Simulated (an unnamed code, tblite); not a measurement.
**NiF2: which spin state is lowest**

Aim: set other spin states of NiF2 against its triplet, on many levels of theory.

Method: as each input shows; program: unnamed code, Gaussian basis.

The runs, in order: singlet, relaxed (GFN1-xTB, GFN2-xTB, PBE0-D4/def2-TZVP, PBE-D4/def2-TZVP, r2SCAN-D4/def2-TZVP, ωB97M-V/def2-TZVP, PBE-QIDH/def2-TZVP, LDA/def2-TZVP, BLYP-D4/def2-TZVP, BHLYP-D4/def2-TZVP, r2SCAN0-D4/def2-TZVP, LC-ωPBE/def2-TZVP, r2SCANh-D4/def2-TZVP, ωB97X-V/def2-TZVP, HF/def2-TZVP, HSE06-D4/def2-TZVP, B2PLYP/def2-TZVP, revPBE-D4/def2-TZVP, B97M-V/def2-TZVP, B3LYP-D4/def2-TZVP, CAM-B3LYP-D4/def2-TZVP, LC-ωPBE(0.10)/def2-TZVP, LC-ωPBE(0.15)/def2-TZVP, LC-ωPBE(0.20)/def2-TZVP, LC-ωPBE(0.30)/def2-TZVP, HF/6-31G, B3LYP-D4/6-31G, CCSD(T)/def2-TZVPP, MP2/def2-TZVP, MP2/def2-QZVPP); broken-symmetry singlet, at the geometry of the singlet (PBE0-D4/def2-TZVP, PBE-D4/def2-TZVP, r2SCAN-D4/def2-TZVP); the triplet's energies come from earlier runs.

1 further run of the same task is left out (it didn't finish).

## Step 1: The geometry

The triplet was relaxed beforehand with PBE-D4/def2-TZVP.

3 atoms, charge 0, spin multiplicity 3.

Atoms are counted from 1 here; the program's logs count them from 0.

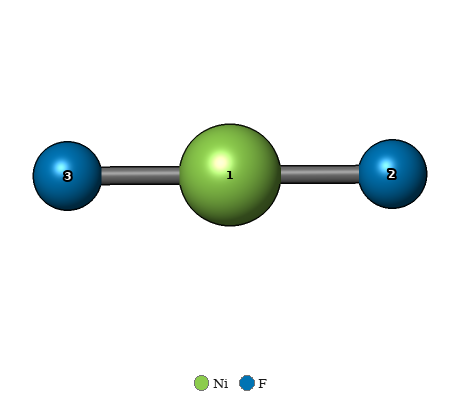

The geometry (nickel green, fluorine blue); atoms are numbered from 1 in the order of the file.

Formally the metal is d8. No spin-orbit coupling is included.

## Step 2: Relaxing the singlet

File in.yaml:

```yaml
crystal:
  periodic: [false, false, false]
  atoms:
    - {symbol: Ni, position_ang: [-0.000124, -0.000073, -0.000006]}
    - {symbol: F, position_ang: [-0.017254, -0.021381, 1.710525]}
    - {symbol: F, position_ang: [0.017378, 0.021454, -1.710529]}
basis:
  gaussian: {orbitals: def2-TZVP}
hamiltonian: {xc: pbe, dispersion: d4}
scf: {omitted_lower_state_checks: [starts]}
output: {orbitals: {seedname: orbitals}}
relax: {f_tol: 0.02, max_steps: 100}
```

Command:

```console
$ dft run in.yaml --threads 2 --pin off --events-out ev --progress --plain --max-ram 4352MiB
```

The log of the run, cut to the lines that bear on the results:

```text
Functional definition: PBE
  name "PBE"
  cite "Perdew, Burke & Ernzerhof, Phys. Rev. Lett. 77, 3865 (1996) doi:10.1103/PhysRevLett.77.3865"
  parent pbe
[...]
759 factors; their error is unknown
[...]
mean field -46468.27869539 eV, -1707.6777447249 hartree, gradient 7.4e-6 eV, S^2 0.000000; 0 other end points of the search recorded, 0 dependent functions left out
[...]
reference -46468.27872972 eV, -1707.6777459865 hartree; 23, 23 occupied and 84, 84 virtual orbitals, 759 factors
relax step   1: F+E_penalty+E_count = -46468.30783611 eV  Δ(F+E_penalty+E_count) = +0.000e0 eV  max|allowed force component| = 4.118e-1 eV/Å  Δτ_max = 0.0000 Å  (115 SCF iters, accepted)
[...]
759 factors; their error is unknown
mean field -46468.28568453 eV, -1707.6780015711 hartree, gradient 1.4e-6 eV, S^2 0.000000; 0 other end points of the search recorded, 0 dependent functions left out
[...]
reference -46468.28571841 eV, -1707.6780028164 hartree; 23, 23 occupied and 84, 84 virtual orbitals, 759 factors
Total energy: -46468.31472726 eV, -1707.6790688718 hartree
Atom 0 at    -0.000002    -0.000001    -0.000004 Å, force     0.000011     0.000007     0.000000 eV/Å
Atom 1 at    -0.017483    -0.021625     1.727106 Å, force    -0.000086    -0.000102     0.007906 eV/Å
Atom 2 at     0.017485     0.021626    -1.727112 Å, force     0.000074     0.000096    -0.007907 eV/Å
Dipole moment:    -0.000002    -0.000001    -0.000000 e Å
Checks for a lower state left out: starts
```

Run time: 20 s. Hardware: 2 threads of Intel Xeon Platinum 8488C, shared host.

Along the way:

| step | energy from step 1 (eV) | largest force component (eV/Å) |
| --- | --- | --- |
| 1 | 0.0000 | 0.4118 |
| 2 | -0.0045 | 0.2393 |
| 3 | -0.0069 | 0.0079 |

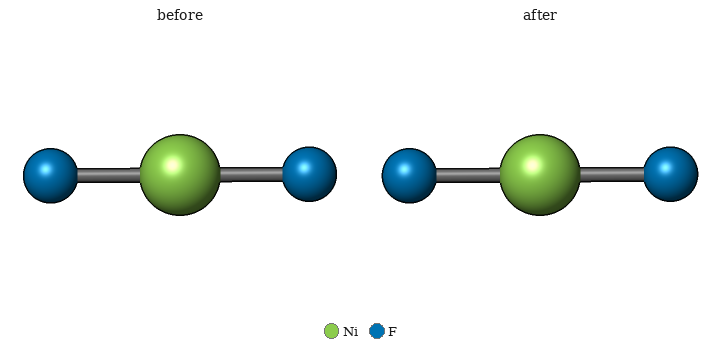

Before and after, at one scale.

Close pairs (by a distance rule), those that changed most:

| bond | before (Å) | after (Å) | change (Å) |
| --- | --- | --- | --- |
| Ni1–F2 | 1.711 | 1.727 | +0.017 |
| Ni1–F3 | 1.711 | 1.727 | +0.017 |

## Step 3: Singlet, GFN1-xTB

Tight binding, by tblite at 300 K electronic temperature and without a spin-polarisation term:

```python
tblite.interface.Calculator('GFN1-xTB', numbers, positions, charge=0, uhf=0).singlepoint()
```

Energy -390.2600 eV, HOMO -13.77 eV, LUMO -4.40 eV.

## Step 4: Singlet, GFN2-xTB

Tight binding, by tblite at 300 K electronic temperature and without a spin-polarisation term:

```python
tblite.interface.Calculator('GFN2-xTB', numbers, positions, charge=0, uhf=0).singlepoint()
```

Energy -388.3764 eV, HOMO -12.31 eV, LUMO -11.90 eV.

## Step 5: Singlet, PBE0-D4/def2-TZVP

start.molden holds the orbitals of an earlier run on this state, given as this run's starting guess.

File in.yaml:

```yaml
crystal:
  periodic: [false, false, false]
  atoms:
    - {symbol: Ni, position_ang: [-0.000002, -0.000001, -0.000004]}
    - {symbol: F, position_ang: [-0.017483, -0.021625, 1.727106]}
    - {symbol: F, position_ang: [0.017485, 0.021626, -1.727112]}
basis:
  gaussian: {orbitals: def2-TZVP, initial_orbitals: start.molden}
hamiltonian: {xc: pbe0, dispersion: d4}
output: {orbitals: {seedname: orbitals}}
```

Launched as before.

The log of the run, cut to the lines that bear on the results:

```text
Functional definition: PBE0
  name "PBE0"
  cite "Adamo & Barone, J. Chem. Phys. 110, 6158 (1999) doi:10.1063/1.478522"
  cite "Perdew, Burke & Ernzerhof, Phys. Rev. Lett. 77, 3865 (1996) doi:10.1103/PhysRevLett.77.3865"
  parent pbe
[...]
850 factors; their error is unknown
[...]
mean field -46467.92617158 eV, -1707.6647897139 hartree, gradient 4.0e-6 eV, S^2 0.000000; 2 other end points of the search recorded, 0 dependent functions left out
reference -46467.92619282 eV, -1707.6647904945 hartree; 23, 23 occupied and 84, 84 virtual orbitals, 850 factors
Total energy: -46467.95033878 eV, -1707.6656778420 hartree
```

It took 5.5 s on 2 threads of Intel Xeon Platinum 8488C, shared host.

Report: HOMO -9.23 eV, LUMO -5.57 eV.

## Step 6: Singlet, PBE-D4/def2-TZVP

Edit in.yaml of step 5 so:

```diff
@@ -8,3 +8,4 @@
   gaussian: {orbitals: def2-TZVP, initial_orbitals: start.molden}
-hamiltonian: {xc: pbe0, dispersion: d4}
+hamiltonian: {xc: pbe, dispersion: d4}
+scf: {omitted_lower_state_checks: [starts]}
 output: {orbitals: {seedname: orbitals}}
```

Same command.

The log of the run, cut to the lines that bear on the results:

```text
Functional definition: PBE
  name "PBE"
  cite "Perdew, Burke & Ernzerhof, Phys. Rev. Lett. 77, 3865 (1996) doi:10.1103/PhysRevLett.77.3865"
  parent pbe
[...]
759 factors; their error is unknown
[...]
mean field -46468.28568453 eV, -1707.6780015711 hartree, gradient 2.5e-5 eV, S^2 0.000000; 0 other end points of the search recorded, 0 dependent functions left out
reference -46468.28571842 eV, -1707.6780028165 hartree; 23, 23 occupied and 84, 84 virtual orbitals, 759 factors
Total energy: -46468.31472726 eV, -1707.6790688719 hartree
Checks for a lower state left out: starts
```

It took 3 s on 2 threads of Intel Xeon Platinum 8488C, shared host.

Report: HOMO -6.51 eV, LUMO -7.30 eV. Doubts: an empty level lies below a filled one.

## Step 7: Singlet, r2SCAN-D4/def2-TZVP

Edit in.yaml of step 6 so:

```diff
@@ -8,3 +8,3 @@
   gaussian: {orbitals: def2-TZVP, initial_orbitals: start.molden}
-hamiltonian: {xc: pbe, dispersion: d4}
+hamiltonian: {xc: r2scan, dispersion: d4}
 scf: {omitted_lower_state_checks: [starts]}
```

Same command.

The log of the run, cut to the lines that bear on the results:

```text
Functional definition: r2SCAN
  name "r2SCAN"
  cite "Furness, Kaplan, Ning, Perdew & Sun, J. Phys. Chem. Lett. 11, 8208 (2020) doi:10.1021/acs.jpclett.0c02405"
  cite "Furness, Kaplan, Ning, Perdew & Sun, J. Phys. Chem. Lett. 11, 9248 (2020) doi:10.1021/acs.jpclett.0c03077"
  parent r2scan
[...]
759 factors; their error is unknown
[...]
mean field -46477.07391111 eV, -1708.0009629410 hartree, gradient 5.2e-6 eV, S^2 0.000000; 0 other end points of the search recorded, 0 dependent functions left out
reference -46477.07391938 eV, -1708.0009632450 hartree; 23, 23 occupied and 84, 84 virtual orbitals, 759 factors
Total energy: -46477.08035045 eV, -1708.0011995824 hartree
Checks for a lower state left out: starts
```

Wall time 6.5 s (2 threads of Intel Xeon Platinum 8488C, shared host).

From the report: HOMO -7.09 eV, LUMO -6.84 eV.

## Step 8: Singlet, ωB97M-V/def2-TZVP

Edit in.yaml of step 7 so:

```diff
@@ -8,3 +8,3 @@
   gaussian: {orbitals: def2-TZVP, initial_orbitals: start.molden}
-hamiltonian: {xc: r2scan, dispersion: d4}
+hamiltonian: {xc: {name: wB97M-V}}
 scf: {omitted_lower_state_checks: [starts]}
```

Same command.

The log of the run, cut to the lines that bear on the results:

```text
Functional definition: wB97M-V
  name "wB97M-V"
  cite "Mardirossian & Head-Gordon, J. Chem. Phys. 144, 214110 (2016) doi:10.1063/1.4952647"
  cite "Becke, J. Chem. Phys. 107, 8554 (1997) doi:10.1063/1.475007"
  cite "Vydrov & Van Voorhis, J. Chem. Phys. 133, 244103 (2010) doi:10.1063/1.3521275"
  # Of w^i u^j: cxij and so on, Table III.
[...]
  gx(w, u) = 1 - cx + cx01*u + cx10*w
[...]
824 factors; their error is unknown
128 factors; integrals over basis functions are off by at most 5.7e-5 eV
[...]
mean field -46476.21574054 eV, -1707.9694257544 hartree, gradient 8.9e-6 eV, S^2 0.000000; 0 other end points of the search recorded, 0 dependent functions left out
reference -46476.21577463 eV, -1707.9694270072 hartree; 23, 23 occupied and 84, 84 virtual orbitals, 824 factors
Total energy: -46476.21577463 eV, -1707.9694270072 hartree
Checks for a lower state left out: starts
```

Run time: 12 s. Hardware: 2 threads of Intel Xeon Platinum 8488C, shared host.

Report: HOMO -11.94 eV, LUMO -3.14 eV.

## Step 9: Singlet, PBE-QIDH/def2-TZVP

Edit in.yaml of step 8 so:

```diff
@@ -8,4 +8,3 @@
   gaussian: {orbitals: def2-TZVP, initial_orbitals: start.molden}
-hamiltonian: {xc: {name: wB97M-V}}
+hamiltonian: {xc: {name: PBE-QIDH}}
 scf: {omitted_lower_state_checks: [starts]}
-output: {orbitals: {seedname: orbitals}}
```

Same command.

The log of the run, cut to the lines that bear on the results:

```text
Functional definition: PBE-QIDH
  name "PBE-QIDH"
  cite "Brémond, Sancho-García, Pérez-Jiménez & Adamo, J. Chem. Phys. 141, 031101 (2014) doi:10.1063/1.4890314"
  cite "Perdew, Burke & Ernzerhof, Phys. Rev. Lett. 77, 3865 (1996) doi:10.1103/PhysRevLett.77.3865"
[...]
850 factors; integrals over basis functions are off by at most 8.6e-4 eV
[...]
7 core orbitals not correlated: weight in the atoms' cores, before any rotation towards them, 1.000 or more for the frozen orbitals, at most 0.000 for the correlated occupied ones
reference -46451.25415448 eV, -1707.0521043861 hartree; 16, 16 occupied and 84, 84 virtual orbitals, 850 factors
second order -32.55132303 eV of doubles, -0.00000000 eV of singles
Total energy: -46462.10459549 eV, -1707.4508507386 hartree
Checks for a lower state left out: starts
```

Run time: 3.5 s. Hardware: 2 threads of Intel Xeon Platinum 8488C, shared host.

 Doubts: restricted state is unstable towards broken spin symmetry.

## Step 10: Singlet, LDA/def2-TZVP

Edit in.yaml of step 9 so:

```diff
@@ -8,3 +8,4 @@
   gaussian: {orbitals: def2-TZVP, initial_orbitals: start.molden}
-hamiltonian: {xc: {name: PBE-QIDH}}
+hamiltonian: {xc: lda}
 scf: {omitted_lower_state_checks: [starts]}
+output: {orbitals: {seedname: orbitals}}
```

Same command.

The log of the run, cut to the lines that bear on the results:

```text
Functional definition: SPW92
  name "SPW92"
  cite "Dirac, Proc. Camb. Phil. Soc. 26, 376 (1930) doi:10.1017/S0305004100016108"
  cite "Slater, Phys. Rev. 81, 385 (1951) doi:10.1103/PhysRev.81.385"
  cite "Perdew & Wang, Phys. Rev. B 45, 13244 (1992) doi:10.1103/PhysRevB.45.13244"
[...]
759 factors; their error is unknown
[...]
mean field -46373.02741211 eV, -1704.1773246281 hartree, gradient 3.9e-6 eV, S^2 0.000000; 0 other end points of the search recorded, 0 dependent functions left out
reference -46373.02744410 eV, -1704.1773258039 hartree; 23, 23 occupied and 84, 84 virtual orbitals, 759 factors
Total energy: -46373.02744410 eV, -1704.1773258039 hartree
Checks for a lower state left out: starts
```

Wall time 1.9 s (2 threads of Intel Xeon Platinum 8488C, shared host).

HOMO -6.79 eV, LUMO -7.80 eV. Doubts: an empty level lies below a filled one.

## Step 11: Singlet, BLYP-D4/def2-TZVP

Edit in.yaml of step 10 so:

```diff
@@ -8,3 +8,3 @@
   gaussian: {orbitals: def2-TZVP, initial_orbitals: start.molden}
-hamiltonian: {xc: lda}
+hamiltonian: {xc: {name: BLYP}, dispersion: d4}
 scf: {omitted_lower_state_checks: [starts]}
```

Launched as before.

The log of the run, cut to the lines that bear on the results:

```text
Functional definition: BLYP
  name "BLYP"
  cite "Becke, Phys. Rev. A 38, 3098 (1988) doi:10.1103/PhysRevA.38.3098"
  cite "Lee, Yang & Parr, Phys. Rev. B 37, 785 (1988) doi:10.1103/PhysRevB.37.785"
[...]
759 factors; their error is unknown
[...]
mean field -46482.20629994 eV, -1708.1895747518 hartree, gradient 1.5e-5 eV, S^2 0.000000; 0 other end points of the search recorded, 0 dependent functions left out
reference -46482.20654715 eV, -1708.1895838366 hartree; 23, 23 occupied and 84, 84 virtual orbitals, 759 factors
Total energy: -46482.27141422 eV, -1708.1919676574 hartree
Checks for a lower state left out: starts
```

It took 2.6 s on 2 threads of Intel Xeon Platinum 8488C, shared host.

Report: HOMO -6.54 eV, LUMO -7.29 eV. Doubts: an empty level lies below a filled one.

## Step 12: Singlet, BHLYP-D4/def2-TZVP

Edit in.yaml of step 11 so:

```diff
@@ -8,3 +8,3 @@
   gaussian: {orbitals: def2-TZVP, initial_orbitals: start.molden}
-hamiltonian: {xc: {name: BLYP}, dispersion: d4}
+hamiltonian: {xc: {name: BHLYP}, dispersion: d4}
 scf: {omitted_lower_state_checks: [starts]}
```

Launched as before.

The log of the run, cut to the lines that bear on the results:

```text
Functional definition: BHLYP
  name "BHLYP"
  cite "Becke, J. Chem. Phys. 98, 1372 (1993) doi:10.1063/1.464304"
  cite "Becke, Phys. Rev. A 38, 3098 (1988) doi:10.1103/PhysRevA.38.3098"
  cite "Lee, Yang & Parr, Phys. Rev. B 37, 785 (1988) doi:10.1103/PhysRevB.37.785"
[...]
916 factors; their error is unknown
[...]
mean field -46476.32609091 eV, -1707.9734810557 hartree, gradient 2.4e-5 eV, S^2 0.000000; 0 other end points of the search recorded, 0 dependent functions left out
reference -46476.32620558 eV, -1707.9734852696 hartree; 23, 23 occupied and 84, 84 virtual orbitals, 916 factors
Total energy: -46476.36379076 eV, -1707.9748664998 hartree
Checks for a lower state left out: starts
```

It took 4.2 s on 2 threads of Intel Xeon Platinum 8488C, shared host.

From the report: HOMO -11.70 eV, LUMO -3.91 eV.

## Step 13: Singlet, r2SCAN0-D4/def2-TZVP

Edit in.yaml of step 12 so:

```diff
@@ -8,3 +8,3 @@
   gaussian: {orbitals: def2-TZVP, initial_orbitals: start.molden}
-hamiltonian: {xc: {name: BHLYP}, dispersion: d4}
+hamiltonian: {xc: {name: r2SCAN0}, dispersion: d4}
 scf: {omitted_lower_state_checks: [starts]}
```

Launched as before.

The log of the run, cut to the lines that bear on the results:

```text
Functional definition: r2SCAN0
  name "r2SCAN0"
  cite "Bursch, Neugebauer, Ehlert & Grimme, J. Chem. Phys. 156, 134105 (2022) doi:10.1063/5.0086040"
  cite "Furness, Kaplan, Ning, Perdew & Sun, J. Phys. Chem. Lett. 11, 8208 (2020) doi:10.1021/acs.jpclett.0c02405"
  cite "Furness, Kaplan, Ning, Perdew & Sun, J. Phys. Chem. Lett. 11, 9248 (2020) doi:10.1021/acs.jpclett.0c03077"
  parent r2scan
[...]
850 factors; their error is unknown
[...]
mean field -46474.84760068 eV, -1707.9191475420 hartree, gradient 3.2e-6 eV, S^2 0.000000; 0 other end points of the search recorded, 0 dependent functions left out
reference -46474.84760772 eV, -1707.9191478005 hartree; 23, 23 occupied and 84, 84 virtual orbitals, 850 factors
Total energy: -46474.85532576 eV, -1707.9194314335 hartree
Checks for a lower state left out: starts
```

It took 5 s on 2 threads of Intel Xeon Platinum 8488C, shared host.

From the report: HOMO -9.65 eV, LUMO -5.37 eV.

## Step 14: Singlet, LC-ωPBE/def2-TZVP

Edit in.yaml of step 13 so:

```diff
@@ -8,3 +8,3 @@
   gaussian: {orbitals: def2-TZVP, initial_orbitals: start.molden}
-hamiltonian: {xc: {name: r2SCAN0}, dispersion: d4}
+hamiltonian: {xc: {name: LC-wPBE}}
 scf: {omitted_lower_state_checks: [starts]}
```

Launched as before.

The log of the run, cut to the lines that bear on the results:

```text
Functional definition: LC-wPBE
  name "LC-wPBE"
  cite "Vydrov & Scuseria, J. Chem. Phys. 125, 234109 (2006) doi:10.1063/1.2409292"
  cite "Heyd & Scuseria, J. Chem. Phys. 120, 7274 (2004) doi:10.1063/1.1668634"
  cite "Ernzerhof & Perdew, J. Chem. Phys. 109, 3313 (1998) doi:10.1063/1.476928"
  cite "Perdew, Burke & Ernzerhof, Phys. Rev. Lett. 77, 3865 (1996) doi:10.1103/PhysRevLett.77.3865"
  parent pbe
[...]
759 factors; their error is unknown
167 factors; integrals over basis functions are off by at most 7.7e-4 eV
[...]
mean field -46471.25198386 eV, -1707.7870110611 hartree, gradient 1.1e-5 eV, S^2 0.000000; 0 other end points of the search recorded, 0 dependent functions left out
reference -46471.25198387 eV, -1707.7870110612 hartree; 23, 23 occupied and 84, 84 virtual orbitals, 759 factors
Total energy: -46471.25198387 eV, -1707.7870110612 hartree
Checks for a lower state left out: starts
```

Wall time 3.6 s (2 threads of Intel Xeon Platinum 8488C, shared host).

From the report: HOMO -11.95 eV, LUMO -3.22 eV.

(Continued in part 2 of 3.)
